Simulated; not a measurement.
# Ba: crystal structure

Ba, orthorhombic, space group Cmme (No. 67); a = 7.490 Å, b = 14.623 Å and c = 4.080 Å. Cell and atoms were relaxed with PBEsol.

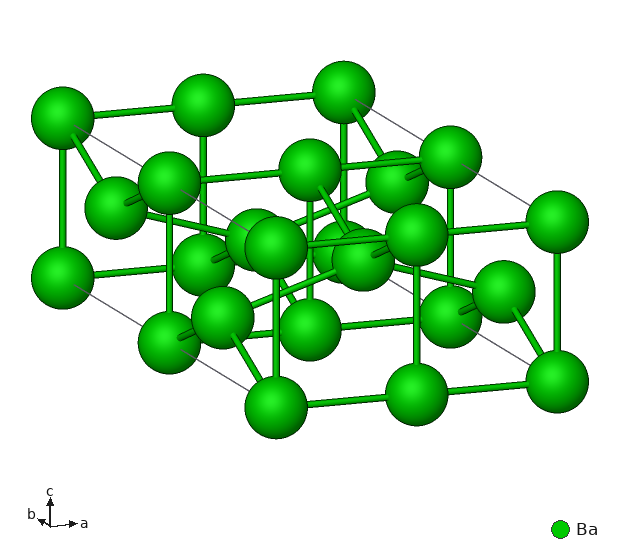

Around each Ba lie six Ba, 3.74–4.08 Å away. Two more follow at 4.49 Å.

With 8 formula units in a cell of 446.8 Å³ the density is 4.08 g/cm³. Ba normally takes another structure (Im3̄m).

The underlying crystal structure is not the ambient form of Ba, or its cell was measured under non-ambient conditions.

Measured cost: 1.8 min on 4 threads of Intel Xeon 6975P-C (Granite Rapids), shared host (cell relaxation, PBEsol, Ba, 4 atoms, k-mesh 10×6×6, cutoff 420 eV).
